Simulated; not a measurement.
# What the image correction does: V_O(1) in ZrO₂

An O vacancy (V_O(1)) in ZrO₂ (Pca2₁), in a supercell of 144 atoms. The energies are PBEsol results of an electronic-structure code. The number in brackets tells inequivalent sites apart, in the order of the run's input. The same total energies are turned into formation energies twice: with the image charges screened by the host's static dielectric constant, and with no image correction.

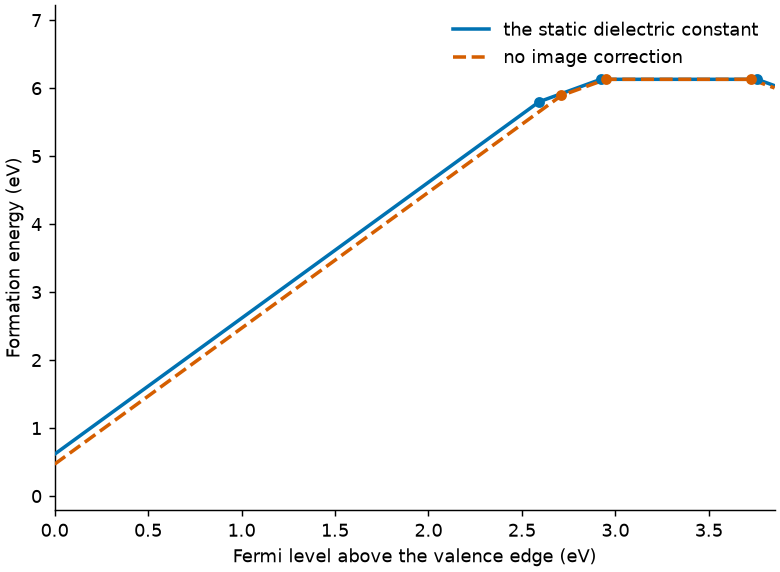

| charge state | static dielectric constant (eV) | no image correction (eV) | difference (eV) |
| --- | --- | --- | --- |
| +2 | 0.62 | 0.47 | −0.15 |
| +1 | 3.21 | 3.18 | −0.03 |
| 0 | 6.13 | 6.13 | 0.00 |
| −1 | 9.89 | 9.85 | −0.03 |

A very large dielectric constant was given, which removes the image correction; the state +2 shifts down by 0.15 eV, while the neutral one stays. ε(+2/+1) moves from 2.59 to 2.71 eV above the valence edge. Energies are for the Fermi level at the valence edge, with pure elements as references.

Values given without a source come from calculations.

Measured cost of this study's runs, whether or not they are used above, on shared hosts:

| run | level | formula | atoms | charge | k-mesh | cutoff | hardware | runs | wall time |
| --- | --- | --- | --- | --- | --- | --- | --- | --- | --- |
| cell relaxation | PBEsol | ZrO2 | 12 | 0 | 5×6×6 | 420 eV | 32 threads of Arm Neoverse V2 | 1 | 11 s |
| DFPT phonons | PBEsol | ZrO2 | 12 | 0 | 5×5×5 | 420 eV | 32 threads of Arm Neoverse V2 | 1 | 46 s |
| relaxation of atoms | PBEsol | ZrO2 | 144 | 0 | 1×1×1 | 420 eV | 1 × NVIDIA GB200 with 32 threads of Arm Neoverse V2 | 2 | 3.1 to 4.3 s each |
| SCF | PBEsol | ZrO2 | 12 | 0 | 5×6×6 | 420 eV | 32 threads of Arm Neoverse V2 | 1 | 1.3 s |
| SCF | PBEsol | ZrO2 | 144 | 0 | 1×1×1 | 420 eV | 1 × NVIDIA GB200 with 32 threads of Arm Neoverse V2 | 1 | 1.7 s |
| relaxation of atoms | PBEsol, spin-polarised | Zr48O95 | 143 | -1 | 1×1×1 | 420 eV | 1 × NVIDIA GB200 with 32 threads of Arm Neoverse V2 | 1 | 13 s |
| relaxation of atoms | PBEsol | Zr48O95 | 143 | 0 | 1×1×1 | 420 eV | 1 × NVIDIA GB200 with 32 threads of Arm Neoverse V2 | 1 | 7.5 s |
| relaxation of atoms | PBEsol, spin-polarised | Zr48O95 | 143 | +1 | 1×1×1 | 420 eV | 1 × NVIDIA GB200 with 32 threads of Arm Neoverse V2 | 1 | 8 s |
| relaxation of atoms | PBEsol | Zr48O95 | 143 | +2 | 1×1×1 | 420 eV | 1 × NVIDIA GB200 with 32 threads of Arm Neoverse V2 | 1 | 5.6 s |
| relaxation of atoms and bands | PBEsol | ZrO2 | 24 | 0 | 2×1×3 | 420 eV | 32 threads of Arm Neoverse V2 | 1 | 41 s |
| place-levels (post-processing) | PBEsol | Zr48O95 | 143 | 0 | – | – | 32 threads of Arm Neoverse V2 | 1 | 0.22 s |
| place-levels (post-processing) (altered settings) | PBEsol | Zr48O95 | 143 | 0 | – | – | 32 threads of Arm Neoverse V2 | 1 | 0.21 s |

Each time is that of one step. Some steps read the files of earlier runs, which need not all be listed here.
